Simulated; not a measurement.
**Band-structure calculation of Cu2Sn**

System: Cu2Sn (3 atoms in the cell).
Method: DFT PBE, scalar-relativistic, plane waves, PAW, no spin polarisation.

The structure was made by a generator, so it may or may not be a known phase.

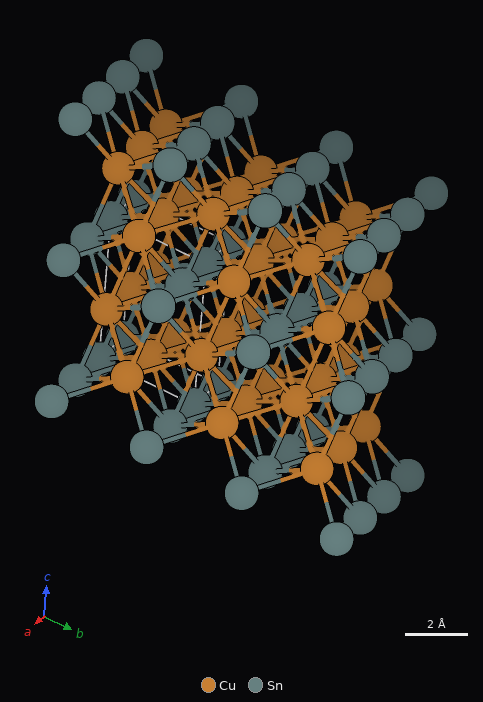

*The input geometry (ball-and-stick view of the reduced cell, repeated 3 × 3 × 2, seen slightly off an axis). An atom can appear more than once, as a periodic image.*

Near neighbours in the periodic cell (some may lie outside the picture): Cu has 5 Cu at 2.73 to 2.77 Å and 5 Sn at 2.64 to 2.81 Å; Sn has 10 Cu at 2.64 to 2.81 Å.

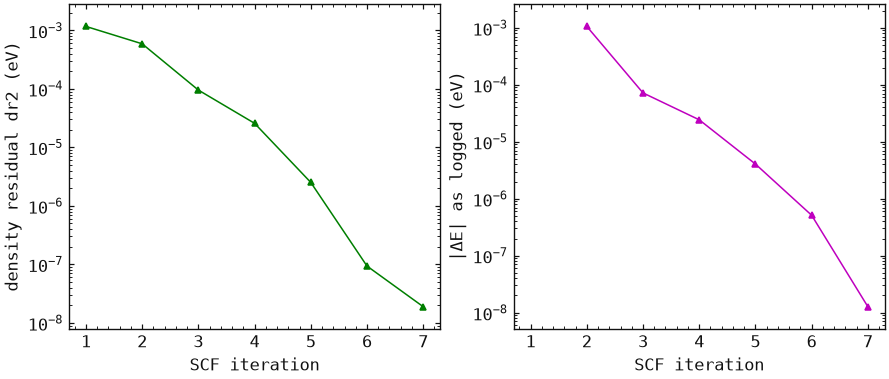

*Convergence of the self-consistent field: density residual dr2 and size of the energy change against the SCF iteration.*

The residual falls at every step.

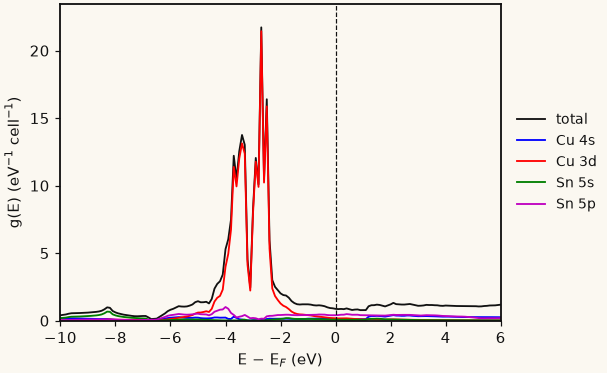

*Density of states (projected on Löwdin-orthogonalised atomic shells), with energies from the Fermi level.*

There are states at the Fermi level: a metal at this level of theory.

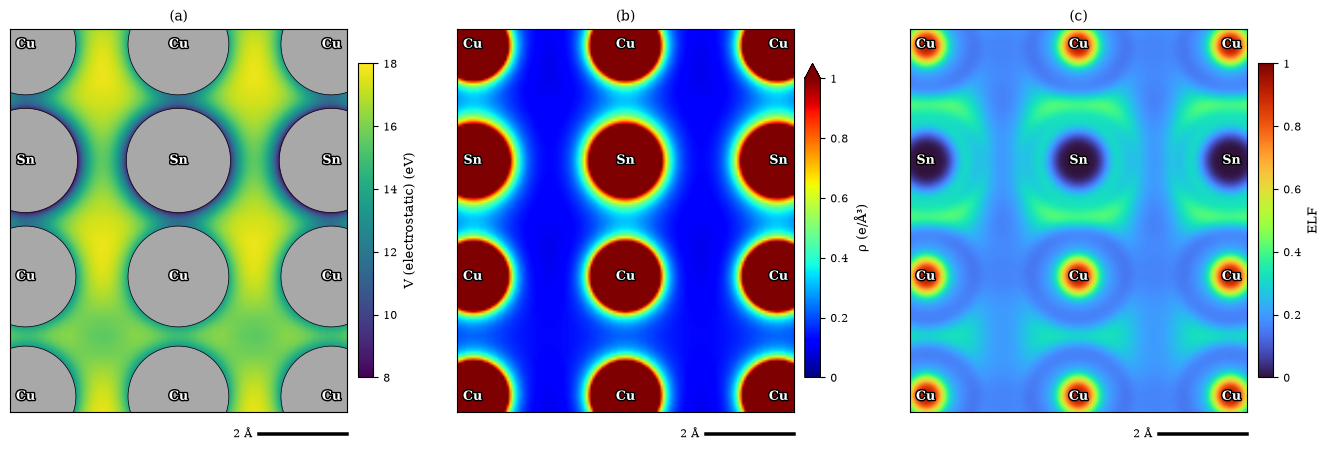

*(a) electrostatic potential (local pseudopotential plus Hartree) felt by an electron; (b) valence electron density; (c) ELF on the (100) plane of the conventional cell. Grey discs, where drawn, cover atomic cores.*

The section cuts through Cu and Sn sites. Cu–Sn (2.64 Å): the density is about 0.32 e/Å³ at the midpoint; the ELF is about 0.40 at the midpoint, as expected for metallic bonding. Cu–Cu (2.73 Å): ρ at the midpoint is about 0.23 e/Å³; the ELF is about 0.30 at the midpoint; no localised pair between them. Away from the nuclei the density in this plane falls to 0.1 e/Å³ at its lowest. The strong features right at Cu lie inside the PAW spheres (semicore, d or f shells) and say nothing about bonding. Outside the cores the potential energy rises away from the atoms and is highest about 1.8 Å from the nearest atoms; outside the discs it spans about 9 eV, and its zero is arbitrary. Core electrons are frozen (PAW), so the fields are smoothed inside the atomic spheres.

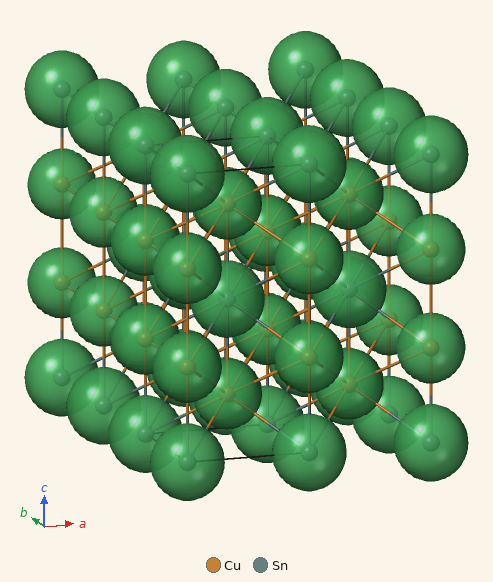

*Isosurface of the valence electron density at 0.5 e/Å³ (green), seen slightly off an axis. Sticks mark near contacts. The outline is the cell set on symmetry axes.*

At this value the density breaks into separate islands; it holds about 85 % of the electrons treated as valence (semicore included). It is pinched off along the Cu–Sn (2.64 Å), Cu–Cu (2.73 Å) and Cu–Sn (2.81 Å) contacts. On the grid the lowest density along these lines, outside the cores, is 0.32 e/Å³ (Cu–Sn, 2.64 Å), 0.23 e/Å³ (Cu–Cu, 2.73 Å) and 0.24 e/Å³ (Cu–Sn, 2.81 Å).

The input and output of the run follow.

Input
```yaml
crystal:
  lattice:
    - [0.0, 2.4591074848, 4.0035847518]
    - [2.4592185718, 0.0, 4.0035847518]
    - [2.4592185718, 2.4591074848, 0.0]
  atoms:
    - { symbol: Cu, position: [0.3295326734, 0.3295326734, 0.6704673266] }
    - { symbol: Cu, position: [0.6704673266, 0.6704673266, 0.3295326734] }
    - { symbol: Sn, position: [0.0, 0.0, 0.0] }
basis:
  ecutwfc: 420
kpoints:
  mp_grid: { grid: [14, 14, 14] }
  band_path:
    path:
      - [[0.0, 0.0, 0.0], [0.49998871, 1.129e-05, 0.5], [0.74998871, 0.25001129, 0.5], [0.49998871, 0.50001129, 0.5], [0.0, 0.0, 0.0], [0.5, 0.5, 0.0], [0.70282945, 0.70284777, 0.40567722]]
      - [[0.29714797, 0.29717481, 0.59432278], [0.0, 0.0, 0.0]]
      - [[0.49998871, 1.129e-05, 0.5], [0.49998658, 0.0943362, 0.59432278]]
      - [[0.90566806, 0.50000916, 0.40567722], [0.5, 0.5, 0.0]]
    npoints: 14
hamiltonian:
  xc: pbe
scf:
  occupations: { method: gaussian, width: 0.1 }
  n_extra_bands: 7
output:
  forces: true
  stress: true
  eigenvalues: true
  populations: true
  dos: { projected: true, de: 0.02, nscf_kmesh: { grid: [17, 17, 17] } }
  bader: true
  write_density: true
  write_potential: true
  elf: true
  volumetric_format: npy
```

Launched with:
```bash
dft run input.yaml --threads 1 --pin off --max-ram 2560MiB --backend cpu --events-out ev --progress --plain --runs-dir out
```

The program's output
```
Warning: 8 symmetry operations that the atoms keep within the bar at which the run's group was sought (crystal.symmetry.tolerance 1.0e-5, or twice it) were not taken beside the 8 unitary ones that the detection took (of a slab, those that keep its plane). If the more symmetric cell is meant, write the vectors of crystal.lattice to more decimals, or, with the positions in fractional coordinates, give it by lengths and angles (which lays the cell in the standard orientation, to which the deck's other Cartesian keys then refer), with the lengths that are meant to be equal typed equal, the angles likewise, and each angle that the symmetry fixes typed at its exact value (of a frozen-density pass: in the run whose state it reads). The detection then takes those 8 too, where the atoms keep them as a group. The lattice (crystal.lattice as typed, or as saved on a frozen-density pass laid at its state's geometry) misses each of them by more than the tolerance, the farthest off changing a squared length by the fraction 9.0e-5. The run does not impose them: its cell is that one, or, where this deck is also told that its lattice was moved onto its group, that cell laid onto the operations that were taken. If the cell is strained on purpose, what lies past the tolerance is rightly left out.
scf.n_extra_bands = 7 over 26 filled bands (N_el = 52.0): the run solves 33 bands
Engine: dft, aarch64-unknown-linux-gnu
Pseudopotentials: kind: paw
Pseudopotential: Cu, paw, valence charge 19, recommended cutoff 420 eV (normal), Cu.paw
Pseudopotential: Sn, paw, valence charge 14, recommended cutoff 420 eV (normal), Sn.paw
Functional definition: PBE
  parameter kappa = 0.804
  parameter beta = 0.06672455060314922
  exchange = pbe_x(kappa = kappa, mu = beta*pi^2/3)
  correlation = pbe_c(beta = beta)
Crystal: 3 atoms, lattice volume = 48.423 Å³
Basis set: ecut = 420 eV, 941 PW (Γ), exchange–correlation on 64×64×48 points (8 copies of the dense FFT grid, shifted against one another)
Bands: 33, of which v1, the nominal top of the filled ones, is band 26 counted from 1 (25 counted from 0)
Symmetry: 8 space group operations
Space group: Fmmm (ITA 69), of the structure as read, at distance tolerance 3.6e-5 Å
k-points: 428 of 2744
Non-local potential: Cu, projectors of the file, l = 0: 3, l = 1: 2, l = 2: 3, l = 3: 1
Non-local potential: Sn, projectors of the file, l = 0: 2, l = 1: 2, l = 2: 2, l = 3: 2
PAW form: soft (Blöchl's): semilocal exchange-correlation on the pseudo side does not see the compensation charge
PAW one-centre angular grid: Cu, 590 points (default); XC on 64 Gauss nodes
PAW one-centre angular grid: Sn, 590 points (default); XC on 64 Gauss nodes
Initial density: superposition of atomic densities (neutral atoms: chi_scale 0, normalization atom), corrected by the library's trained network
Initial wavefunctions: pseudopotential atomic-orbital guess
Functional: x = pbe(κ = 0.804, μ = 0.2195149727645171), c = pbe(β = 0.06672455060314922)
SCF iter   1: F=—  HF=-19274.287880 eV  |F-HF|=—  |Δ(HF+E_count)|=         —  Δρ=1.64e-3  dr2=1.17e-3  ethr=1.77e-3  ⟨swp⟩=6.0  Hψ=53848  notcnv=0  defer=214
preconditioner: auto → Kerker (q_TF=auto, 2.761 Å⁻¹)  [metal: Δε(μ)=0.003 eV  Ē_g=14.692 eV  σ=0.100 eV  W_gap=0.02  n_scr=14 (ndim 8)  ℏωp=32.0 eV  f_vac=0.000  D(μ)=0.97/eV (n_scr^D=2)]
SCF iter   2: F=—  HF=-19274.286817 eV  |F-HF|=—  |Δ(HF+E_count)|=   1.06e-3  Δρ=9.60e-4  dr2=5.90e-4  ethr=2.26e-6  ⟨swp⟩=2.4  Hψ=26647  notcnv=0  defer=239
SCF iter   3: F=—  HF=-19274.286745 eV  |F-HF|=—  |Δ(HF+E_count)|=   7.20e-5  Δρ=4.26e-4  dr2=9.55e-5  ethr=1.14e-6  ⟨swp⟩=2.1  Hψ=18173  notcnv=0  defer=239
SCF iter   4: F=—  HF=-19274.286721 eV  |F-HF|=—  |Δ(HF+E_count)|=   2.43e-5  Δρ=2.21e-4  dr2=2.58e-5  ethr=1.84e-7  ⟨swp⟩=2.0  Hψ=18666  notcnv=0  defer=239
SCF iter   5: F=—  HF=-19274.286716 eV  |F-HF|=—  |Δ(HF+E_count)|=   4.06e-6  Δρ=4.71e-5  dr2=2.52e-6  ethr=4.96e-8  ⟨swp⟩=2.4  Hψ=18665  notcnv=0  defer=239
SCF iter   6: F=—  HF=-19274.286716 eV  |F-HF|=—  |Δ(HF+E_count)|=   5.12e-7  Δρ=1.29e-5  dr2=9.36e-8  ethr=1.92e-10  ⟨swp⟩=10.6  Hψ=106570  notcnv=0
SCF iter   7: F=-19274.286716 eV  HF=-19274.286716 eV  |F-HF|=1.34e-8  |Δ(HF+E_count)|=   1.27e-8  Δρ=5.96e-6  dr2=1.89e-8  ethr=1.80e-10  ⟨swp⟩=7.3  Hψ=77035  notcnv=0
SCF 1 converged in 7 iterations: F = -19274.286716 eV  dr2 = 1.89e-8
  greatest PAW one-centre occupation: 1.000 electrons in one spin orbital (limit 2), on the Cu atom at site 1 (counted from 0), in its partial waves of l = 0
NSCF: frozen V_eff on 130 k-points
NSCF: frozen V_eff on 729 k-points
SCF converged after 7 iterations
Free energy (F): -19274.286716 eV
Harris-Foulkes:  -19274.286716 eV  (|F-HF|=1.34e-8)
Internal energy: -19274.281846 eV  (E = F + TS)
E sigma→0 (E₀):  -19274.284281 eV
Entropy (-TS):   -0.004870 eV (-1.623 meV/atom)
Fermi energy:    14.592726 eV
--- Per-component energies (eV) ---
  E_band       = -842.856032
  E_kinetic    = 787.158424
  E_local      = -9870.822074  (includes V_loc(G=0)·N_el)
  E_nonlocal   = 754.761974
  E_hartree    = 4543.009173
  E_xc         = -560.253923
  E_vxc        = -325.523623  (∫ρ·V_xc dr)
  E_paw        = -7470.710028  (= ΣΔE_a)
  E_vpaw       = -1274.460525  (= ΣTr[D̂ρ^β])
  E_aug_tail   = 0.000590  (compensation charges beyond the density's cutoff)
  E_ewald      = -7457.425982
  E_smearing   = -0.004870  (= −TS)
  E_closure    = 0.000000  (closes the sum)
  Σ components = -19274.286716   (vs F -19274.286716, Δ=0.00e0)
--- Forces (eV/Å), atoms counted from 1 ---
  atom   1  Cu     0.00000000     0.00000000    -0.00002825
  atom   2  Cu     0.00000000     0.00000000     0.00002825
  atom   3  Sn     0.00000000     0.00000000     0.00000000
  max |Σ_I F_I| component: 0.00e0 eV/Å
--- Stress (GPa, compression-positive) ---
       -0.001757       0.000000       0.000000
        0.000000      -0.000691       0.000000
        0.000000       0.000000       0.003469
  P = ⅓ Tr σ = 0.0003 GPa (0.003 kbar)
--- Band table (eV; the first three rows and the last of 428) ---
  k-point 0: bands = ["-98.2728", "-98.2692", "-55.6996", "-55.6806", "-55.6373", "-55.6373", "-55.6238", "-55.6237", "-6.9953", "-6.9115", "-6.8939", "-6.8547", "-6.8546", "3.4747", "10.1967", "10.8697", "11.1295", "11.1833", "11.1834", "11.2825", "11.5971", "11.5972", "11.7549", "12.1372", "15.0782", "15.2713", "18.3786", "18.3787", "19.7496", "20.2847", "20.2850", "21.5092", "21.9195"]
  k-point 1: bands = ["-98.2728", "-98.2692", "-55.6995", "-55.6808", "-55.6371", "-55.6371", "-55.6239", "-55.6239", "-6.9912", "-6.9097", "-6.8957", "-6.8568", "-6.8545", "3.5506", "10.1988", "10.8765", "11.0278", "11.0979", "11.2212", "11.3789", "11.5803", "11.6043", "11.7754", "12.1426", "14.6533", "15.8200", "17.3659", "18.3534", "19.4633", "20.3735", "20.4617", "22.1681", "22.3834"]
  k-point 2: bands = ["-98.2727", "-98.2693", "-55.6992", "-55.6813", "-55.6366", "-55.6366", "-55.6245", "-55.6244", "-6.9808", "-6.9039", "-6.9009", "-6.8627", "-6.8540", "3.7771", "10.1916", "10.8320", "10.9135", "11.0016", "11.2478", "11.4718", "11.5694", "11.6217", "11.8190", "12.1531", "14.2365", "15.8260", "16.5784", "18.3383", "18.4491", "20.8160", "20.9286", "22.7637", "23.6971"]
  k-point 427: bands = ["-98.2719", "-98.2701", "-55.6935", "-55.6868", "-55.6384", "-55.6383", "-55.6227", "-55.6227", "-6.9971", "-6.9125", "-6.8928", "-6.8515", "-6.8515", "4.9285", "7.3649", "10.7253", "10.8462", "11.2612", "11.2614", "11.3041", "11.8900", "11.9033", "11.9033", "12.0524", "12.1078", "15.7212", "15.7216", "19.1381", "21.2176", "24.4818", "26.5013", "26.5866", "26.5867"]
--- Löwdin populations: 3 sites ---
  site symbol       q [e]
     0     Cu     18.5216
     1     Cu     18.5216
     2     Sn     14.6393
  spilling = 0.006107 (of n_electrons = 52.000000)
--- Bader charges: 3 sites ---
  site symbol  charge [e]  shift [e]
     0     Cu     -0.1175     0.0004
     1     Cu     -0.1175     0.0004
     2     Sn      0.2350     0.0008
  estimated error of the sums over rays = 4.4e-4 e
```

File bader_charges.tsv
```
# site	symbol	x_ang	y_ang	z_ang	partial_charge_e	electrons	volume_ang3	relative_density_drop	shared_charge_e	partial_wave_shift_e
# quadrature_error_electrons = 4.4e-4
0	Cu	2.4592	2.4591	2.6386	-0.11747	29.11747	14.39	-	-0.11747	0.00039
1	Cu	2.4592	2.4591	5.3685	-0.11749	29.11749	14.39	-	-0.11749	0.00039
2	Sn	0.0000	0.0000	0.0000	0.23496	49.76504	19.65	-	0.23496	0.00077
```

File populations.tsv
```
# site	symbol	l	j	q
# orbitals = lowdin
# n_electrons = 52.000000
# spilling = 0.006107
0	Cu	0_3S	-	1.994486
0	Cu	0_4S	-	0.751960
0	Cu	1_3P	-	5.998195
0	Cu	2_3D	-	9.776959
1	Cu	0_3S	-	1.994486
1	Cu	0_4S	-	0.751960
1	Cu	1_3P	-	5.998195
1	Cu	2_3D	-	9.776959
2	Sn	0_5S	-	1.615185
2	Sn	1_5P	-	3.029694
2	Sn	2_4D	-	9.994377
```

Summary

| quantity | value |
| --- | --- |
| outcome | converged |
| space group (tolerance 0.01 Å) | I4/mmm (139) |
| electrons treated | 52 |
| free energy | −19274.2867 eV |
| Fermi energy | 14.593 eV |
| gap on the k-point mesh | none (metallic) |
| pressure | 0.00 GPa |
| largest force (length of the vector) | under 0.001 eV/Å |
| hardware | 1 thread of Arm Neoverse N1, 24 GiB of memory available, shared host |
| wall time | 3 min |
| peak memory | 0.95 GiB |

Warnings of the run: near-symmetries of the structure were not used.
